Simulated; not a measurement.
The system is LaCrSb3, space group Pbcm.

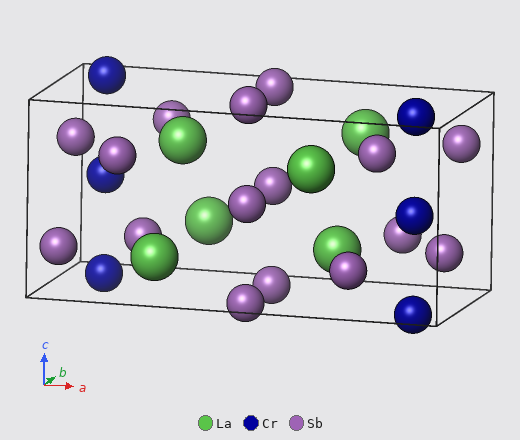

The structure (lanthanum green, chromium blue, antimony purple). Some periodic images of atoms are drawn too.

```
La Cr Sb
1.0
    13.38310    0.00000    0.00000
     0.00000    6.21887    0.00000
     0.00000    0.00000    6.32444
La Cr Sb
4 4 12
Direct
  0.68948 0.50410 0.25000
  0.31052 0.49590 0.75000
  0.68948 0.99590 0.75000
  0.31052 0.00410 0.25000
  0.09043 0.75000 0.50000
  0.90957 0.25000 0.00000
  0.90957 0.25000 0.50000
  0.09043 0.75000 0.00000
  0.93673 0.60626 0.25000
  0.06327 0.39374 0.75000
  0.93673 0.89374 0.75000
  0.06327 0.10626 0.25000
  0.78309 0.99979 0.25000
  0.21691 0.00021 0.75000
  0.78309 0.50021 0.75000
  0.21691 0.49979 0.25000
  0.49855 0.75000 0.50000
  0.50145 0.25000 0.00000
  0.50145 0.25000 0.50000
  0.49855 0.75000 0.00000
```

Level of theory: PBEsol; plane-wave spin-polarised DFT, collinear, default PAW files, self-consistent single point. Settings: cutoff 420 eV, 4×8×8 k-mesh, Fermi-Dirac occupations, smearing width 0.1 eV, initial order antiferro +-+-, supercell matrix ([1, 0, 0], [0, 1, 0], [0, 0, 1]), start orbitals atoms, starting moments on Cr, summing to 0 μB. Functional: PBEsol. The cell is a computed entry of a database, at its computed volume; whether it is the phase that this substance takes at low temperature was not checked, so the results belong to this structure alone.

In doubt: warnings of the run leave room for a lower electronic state, so energies may not be the lowest and differences between runs may mislead.

Question: What does the calculation give for the site moment?

Opposed moments of equal size cancel, so the cell has no net moment. Symmetry leaves 5 kinds of site among the 20 atoms, and equivalent atoms carry values of equal size. Of the site moment by atom, the largest in size is -2.67 μB, on Cr6.

Site moment by atom:

| atom | site moment (μB) |
| --- | --- |
| La1 | 0.00 |
| La2 | 0.00 |
| La3 | 0.00 |
| La4 | 0.00 |
| Cr5 | 2.67 |
| Cr6 | -2.67 |
| Cr7 | 2.67 |
| Cr8 | -2.67 |
| Sb9 | 0.00 |
| Sb10 | 0.00 |
| Sb11 | 0.00 |
| Sb12 | 0.00 |
| Sb13 | 0.00 |
| Sb14 | 0.00 |
| Sb15 | 0.00 |
| Sb16 | 0.00 |
| Sb17 | -0.01 |
| Sb18 | 0.01 |
| Sb19 | -0.01 |
| Sb20 | 0.01 |

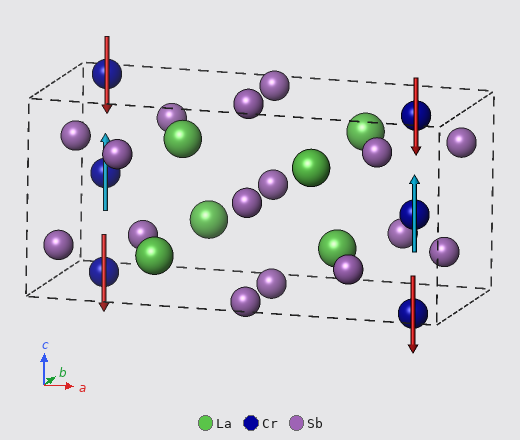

Site moment as arrows, the longest 2.67 μB. Up and down stand for the sign. Arrows give size and sign along the axis of quantisation, drawn up and down the page. The two directions have two colours.

Cost of the run (SCF, PBEsol, spin-polarised, LaCrSb3, 20 atoms, k-mesh 4×8×8, cutoff 420 eV): 20 s of wall time on 1 × NVIDIA GB200 with 32 threads of Arm Neoverse V2, shared host.

[Logs and program files are shortened in this print: banners, set-up blocks, solver, clock and traceback lines can be left out without a mark of their own.]

[Logs are printed without paths, hosts, clocks, repeated set-up lines and the standing remarks that a program may print on its own settings, such as how far it seeks lower states.]

[Hosts, paths, dates, database ids (printed as entryN), source tags and the programs' standing remarks are cut or masked in the printed files.]

[Where a cell is said to come from a database of computed structures, the database is the Materials Project.]
